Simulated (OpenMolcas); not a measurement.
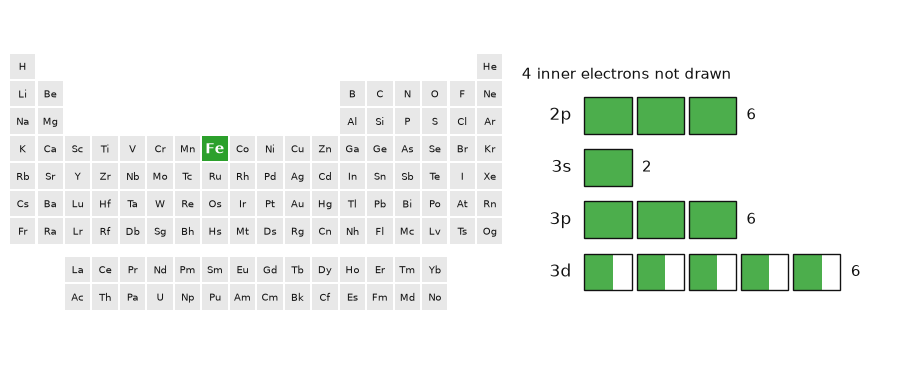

Figure 1. Left, the place of iron in the periodic table; right, the outer shells of the leading configuration of the lowest level: a box for each of the 2l + 1 orbitals, shaded by the share of the shell that is filled, with the electron count at the right.

**Run report: Fe²⁺, multiconfigurational calculation**

System: Fe²⁺, among 2 point charges of −1.2 e at 1.77 Å, linear (D∞h), whose field is part of the energies.
Method: state-averaged SS-CASPT2, IPEA shift 0.25, imaginary shift 0.1 hartree, closed shells 3s 3p correlated, active space 6 electrons in the shell 3d, basis ANO-RCC-VDZP, DKH2 scalar Hamiltonian, spin-orbit coupling by RASSI with atomic mean-field integrals (OpenMolcas).

Results in brief:

| quantity | value |
| --- | --- |
| outcome | converged |
| energy of the lowest spin-free term | −1272.33639 hartree |
| energy of the lowest spin-orbit level | −1272.33843 hartree |
| CASPT2 correlation energy | −0.3426 hartree |
| largest spread among components of a term | 33.8 cm⁻¹ |
| lowest reference weight | 0.919 |
| hardware | 1 CPU thread, shared host |
| wall time | 5.1 s |

Remarks:

Caveats: point charges lack covalency, field too small at true ligand charges; small active space favours high spin, ground spin may be wrong.

The input:
```
&GATEWAY
Coord
1

Fe 0.0 0.0 0.0
Basis=ANO-RCC-VDZP
Group=XYZ
NoMove
AngMom=0.0 0.0 0.0
AMFI
XField
1 Angstrom 0
0.000000 0.000000 1.770000 -1.200000
&SEWARD
&RASSCF
FileOrb=start.orb
Symmetry=1
Spin=5
nActEl=6 0 0
Inactive=3 6
Ras2=5 0
CIRoot=5 5 1
SDav=5
CIMx=300
Iter=120 100
PrWF=0.3
OrbListing=Nothing
MaxOrb=0
>>> COPY $Project.JobIph JOB001
&RASSCF
FileOrb=start.orb
Symmetry=1
Spin=3
nActEl=6 0 0
Inactive=3 6
Ras2=5 0
CIRoot=45 45 1
SDav=45
CIMx=300
Iter=120 100
PrWF=0.3
OrbListing=Nothing
MaxOrb=0
>>> COPY $Project.JobIph JOB002
&RASSCF
FileOrb=start.orb
Symmetry=1
Spin=1
nActEl=6 0 0
Inactive=3 6
Ras2=5 0
CIRoot=50 50 1
SDav=50
CIMx=300
Iter=120 100
PrWF=0.3
OrbListing=Nothing
MaxOrb=0
>>> COPY $Project.JobIph JOB003
&RASSI
NrOfJobIphs=3 5 45 50
1 2 3 4 5
1 2 3 4 5 6 7 8 9 10 11 12 13 14 15 16 17 18 19 20 21 22 23 24 25 26 27
28 29 30 31 32 33 34 35 36 37 38 39 40 41 42 43 44 45
1 2 3 4 5 6 7 8 9 10 11 12 13 14 15 16 17 18 19 20 21 22 23 24 25 26 27
28 29 30 31 32 33 34 35 36 37 38 39 40 41 42 43 44 45 46 47 48 49 50
IphNames
JOB001
JOB002
JOB003
EJob
SpinOrbit
DIPRint=1.0
SOCoupling=1000.0
Subsets=2
Property=9
'ANGMOM' 1 'ANGMOM' 2 'ANGMOM' 3 'MLTPL  1' 1 'MLTPL  1' 2 'MLTPL  1' 3
'AMFI' 1 'AMFI' 2 'AMFI' 3
SOProperty=3
'ANGMOM' 1 'ANGMOM' 2 'ANGMOM' 3
>>> COPY JOB001 $Project.JobIph
&CASPT2
Multistate=5 1 2 3 4 5
NoMult
Frozen=2 3
IPEA=0.25
Imaginary=0.1
MaxIter=60
WThr=0.0 0.3 0.05
PrWF=0.5
NoMix
>>> COPY JOB002 $Project.JobIph
&CASPT2
Multistate=45 1 2 3 4 5 6 7 8 9 10 11 12 13 14 15 16 17 18 19 20 21 22
23 24 25 26 27 28 29 30 31 32 33 34 35 36 37 38 39 40 41 42 43 44 45
NoMult
Frozen=2 3
IPEA=0.25
Imaginary=0.1
MaxIter=60
WThr=0.0 0.3 0.05
PrWF=0.5
NoMix
>>> COPY JOB003 $Project.JobIph
&CASPT2
Multistate=50 1 2 3 4 5 6 7 8 9 10 11 12 13 14 15 16 17 18 19 20 21 22
23 24 25 26 27 28 29 30 31 32 33 34 35 36 37 38 39 40 41 42 43 44 45 46
47 48 49 50
NoMult
Frozen=2 3
IPEA=0.25
Imaginary=0.1
MaxIter=60
WThr=0.0 0.3 0.05
PrWF=0.5
NoMix
```

The file start.orb holds starting orbitals from an earlier step. A driver script formed the levels outside the program, from RASSI's spin-orbit matrix and the CASPT2 energies (for multi-state variants, the effective Hamiltonian), averaged over the components of each term or state. The log and the time are those of the CASPT2 step.

Log (extracts):
```
--- CASPT2 ---
Orbital specifications:
      -----------------------

      Symmetry species                           1   2
                                                ag  au
      Frozen orbitals                            2   3
      Inactive orbitals                          1   3
      Active orbitals                            5   0
      Secondary orbitals                         7  13
      Deleted orbitals                           0   0
      Number of basis functions                 15  19
Type of calculation                        SS-CASPT2
      Fock operator                              state-specific
      IPEA shift                                 0.25
      Real shift                                 0.00
      Imaginary shift                            0.10
      The input orbitals will be transformed to quasi-canonical
Reference energy:       -1271.9937828184
      E2 (Non-variational):      -0.3423345750
      Shift correction:          -0.0002686883
      E2 (Variational):          -0.3426032633
      Total energy:           -1272.3363860817
      Residual norm:              0.0000003998
      Reference weight:           0.93690
      Contributions to the CASPT2 correlation energy
      Active & Virtual Only:         -0.1129727289
      One Inactive Excited:          -0.1576702577
      Two Inactive Excited:          -0.0716915884
Reference energy:       -1271.9937828184
      E2 (Non-variational):      -0.3423388939
      Shift correction:          -0.0002687863
      E2 (Variational):          -0.3426076802
      Total energy:           -1272.3363904986
      Residual norm:              0.0000003998
      Reference weight:           0.93689
      Contributions to the CASPT2 correlation energy
      Active & Virtual Only:         -0.1129766289
      One Inactive Excited:          -0.1576706766
      Two Inactive Excited:          -0.0716915884
::    CASPT2 Root  1     Total energy:  -1272.33638608
::    CASPT2 Root  2     Total energy:  -1272.33639050
::    CASPT2 Root  3     Total energy:  -1272.29652586
::    CASPT2 Root  4     Total energy:  -1272.29652586
::    CASPT2 Root  5     Total energy:  -1272.28457533
--- CASPT2 ---
Orbital specifications:
      -----------------------

      Symmetry species                           1   2
                                                ag  au
      Frozen orbitals                            2   3
      Inactive orbitals                          1   3
      Active orbitals                            5   0
      Secondary orbitals                         7  13
      Deleted orbitals                           0   0
      Number of basis functions                 15  19
Type of calculation                        SS-CASPT2
      Fock operator                              state-specific
      IPEA shift                                 0.25
      Real shift                                 0.00
      Imaginary shift                            0.10
      The input orbitals will be transformed to quasi-canonical
Reference energy:       -1271.8888958007
      E2 (Non-variational):      -0.3468241721
      Shift correction:          -0.0001617655
      E2 (Variational):          -0.3469859376
      Total energy:           -1272.2358817383
      Residual norm:              0.0000005212
      Reference weight:           0.93998
      Contributions to the CASPT2 correlation energy
      Active & Virtual Only:         -0.1128191466
      One Inactive Excited:          -0.1635101952
      Two Inactive Excited:          -0.0704948303
Reference energy:       -1271.8888958007
      E2 (Non-variational):      -0.3468241806
      Shift correction:          -0.0001617656
      E2 (Variational):          -0.3469859462
      Total energy:           -1272.2358817468
      Residual norm:              0.0000005212
      Reference weight:           0.93998
      Contributions to the CASPT2 correlation energy
      Active & Virtual Only:         -0.1128191556
      One Inactive Excited:          -0.1635101919
      Two Inactive Excited:          -0.0704948331
::    CASPT2 Root  1     Total energy:  -1272.23588174
::    CASPT2 Root  2     Total energy:  -1272.23588175
::    CASPT2 Root  3     Total energy:  -1272.23459333
::    CASPT2 Root  4     Total energy:  -1272.23423652
::    CASPT2 Root  5     Total energy:  -1272.23423652
::    CASPT2 Root  6     Total energy:  -1272.23326445
::    CASPT2 Root  7     Total energy:  -1272.23337242
::    CASPT2 Root  8     Total energy:  -1272.23172813
::    CASPT2 Root  9     Total energy:  -1272.23172199
::    CASPT2 Root 10     Total energy:  -1272.23113818
::    CASPT2 Root 11     Total energy:  -1272.23105502
::    CASPT2 Root 12     Total energy:  -1272.23105500
::    CASPT2 Root 13     Total energy:  -1272.22185343
::    CASPT2 Root 14     Total energy:  -1272.22188587
::    CASPT2 Root 15     Total energy:  -1272.20748431
::    CASPT2 Root 16     Total energy:  -1272.20748431
::    CASPT2 Root 17     Total energy:  -1272.21418002
::    CASPT2 Root 18     Total energy:  -1272.21418148
::    CASPT2 Root 19     Total energy:  -1272.20846478
::    CASPT2 Root 20     Total energy:  -1272.21289198
::    CASPT2 Root 21     Total energy:  -1272.21289198
::    CASPT2 Root 22     Total energy:  -1272.20595501
::    CASPT2 Root 23     Total energy:  -1272.19896483
::    CASPT2 Root 24     Total energy:  -1272.19896483
::    CASPT2 Root 25     Total energy:  -1272.19682612
::    CASPT2 Root 26     Total energy:  -1272.19682394
::    CASPT2 Root 27     Total energy:  -1272.18651258
::    CASPT2 Root 28     Total energy:  -1272.18651183
::    CASPT2 Root 29     Total energy:  -1272.18195086
::    CASPT2 Root 30     Total energy:  -1272.18195299
--- CASPT2 ---
Orbital specifications:
      -----------------------

      Symmetry species                           1   2
                                                ag  au
      Frozen orbitals                            2   3
      Inactive orbitals                          1   3
      Active orbitals                            5   0
      Secondary orbitals                         7  13
      Deleted orbitals                           0   0
      Number of basis functions                 15  19
Type of calculation                        SS-CASPT2
      Fock operator                              state-specific
      IPEA shift                                 0.25
      Real shift                                 0.00
      Imaginary shift                            0.10
      The input orbitals will be transformed to quasi-canonical
Reference energy:       -1271.8423561980
      E2 (Non-variational):      -0.3542224998
      Shift correction:          -0.0004483940
      E2 (Variational):          -0.3546708938
      Total energy:           -1272.1970270917
      Residual norm:              0.0000008221
      Reference weight:           0.93056
      Contributions to the CASPT2 correlation energy
      Active & Virtual Only:         -0.1164949652
      One Inactive Excited:          -0.1708841662
      Two Inactive Excited:          -0.0668433684
Reference energy:       -1271.8409090672
      E2 (Non-variational):      -0.3543880849
      Shift correction:          -0.0008057545
      E2 (Variational):          -0.3551938394
      Total energy:           -1272.1961029065
      Residual norm:              0.0000006724
      Reference weight:           0.92924
      Contributions to the CASPT2 correlation energy
      Active & Virtual Only:         -0.1164015928
      One Inactive Excited:          -0.1716271763
      Two Inactive Excited:          -0.0663593159
::    CASPT2 Root  1     Total energy:  -1272.19702709
::    CASPT2 Root  2     Total energy:  -1272.19610291
::    CASPT2 Root  3     Total energy:  -1272.19610293
::    CASPT2 Root  4     Total energy:  -1272.18937161
::    CASPT2 Root  5     Total energy:  -1272.18936837
::    CASPT2 Root  6     Total energy:  -1272.18327658
::    CASPT2 Root  7     Total energy:  -1272.18327668
::    CASPT2 Root  8     Total energy:  -1272.18643059
::    CASPT2 Root  9     Total energy:  -1272.18639326
::    CASPT2 Root 10     Total energy:  -1272.16074881
::    CASPT2 Root 11     Total energy:  -1272.16087781
::    CASPT2 Root 12     Total energy:  -1272.18081328
::    CASPT2 Root 13     Total energy:  -1272.18081328
::    CASPT2 Root 14     Total energy:  -1272.18360550
::    CASPT2 Root 15     Total energy:  -1272.17560482
::    CASPT2 Root 16     Total energy:  -1272.17569019
::    CASPT2 Root 17     Total energy:  -1272.17299208
::    CASPT2 Root 18     Total energy:  -1272.17298654
::    CASPT2 Root 19     Total energy:  -1272.15927410
::    CASPT2 Root 20     Total energy:  -1272.15927410
::    CASPT2 Root 21     Total energy:  -1272.16506928
::    CASPT2 Root 22     Total energy:  -1272.14656573
::    CASPT2 Root 23     Total energy:  -1272.14656573
::    CASPT2 Root 24     Total energy:  -1272.14984252
::    CASPT2 Root 25     Total energy:  -1272.14984251
::    CASPT2 Root 26     Total energy:  -1272.14600007
::    CASPT2 Root 27     Total energy:  -1272.14599990
::    CASPT2 Root 28     Total energy:  -1272.13741174
::    CASPT2 Root 29     Total energy:  -1272.13192765
::    CASPT2 Root 30     Total energy:  -1272.12530444
```

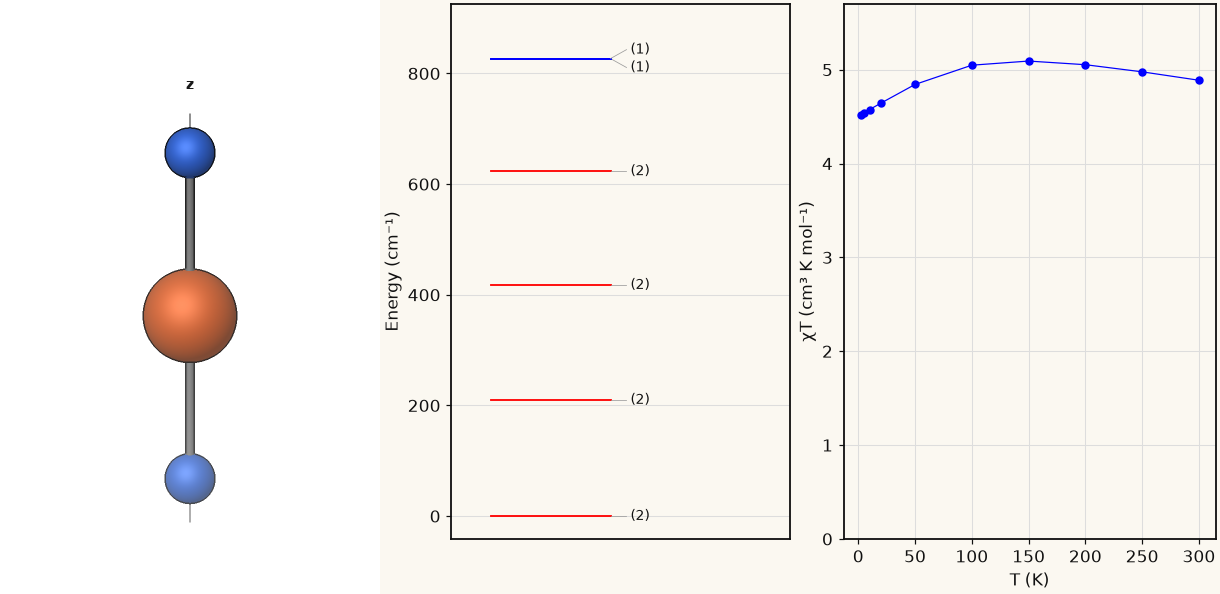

Figure 2. Fe²⁺ (3d⁶) among 2 point charges of −1.2 e at 1.77 Å, arranged as: linear (D∞h), with its levels and susceptibility. Labels give the representation in O, Td, D4 or D3 as the site allows (double group for half-integer spin) where it could be assigned and, in brackets, the degeneracy; spin-free states, where drawn, share the zero of the spin-orbit levels. Powder susceptibility by Van Vleck's formula. The ground level is doubly degenerate, 100 % from states of spin multiplicity 5. Its principal g values are 0.00, 0.00 and 12.01, easy-axis. The next level lies at 210 cm⁻¹. χT is 4.52 cm³ K mol⁻¹ at 2 K and 4.89 at 300 K, an effective moment of 6.25 μB.
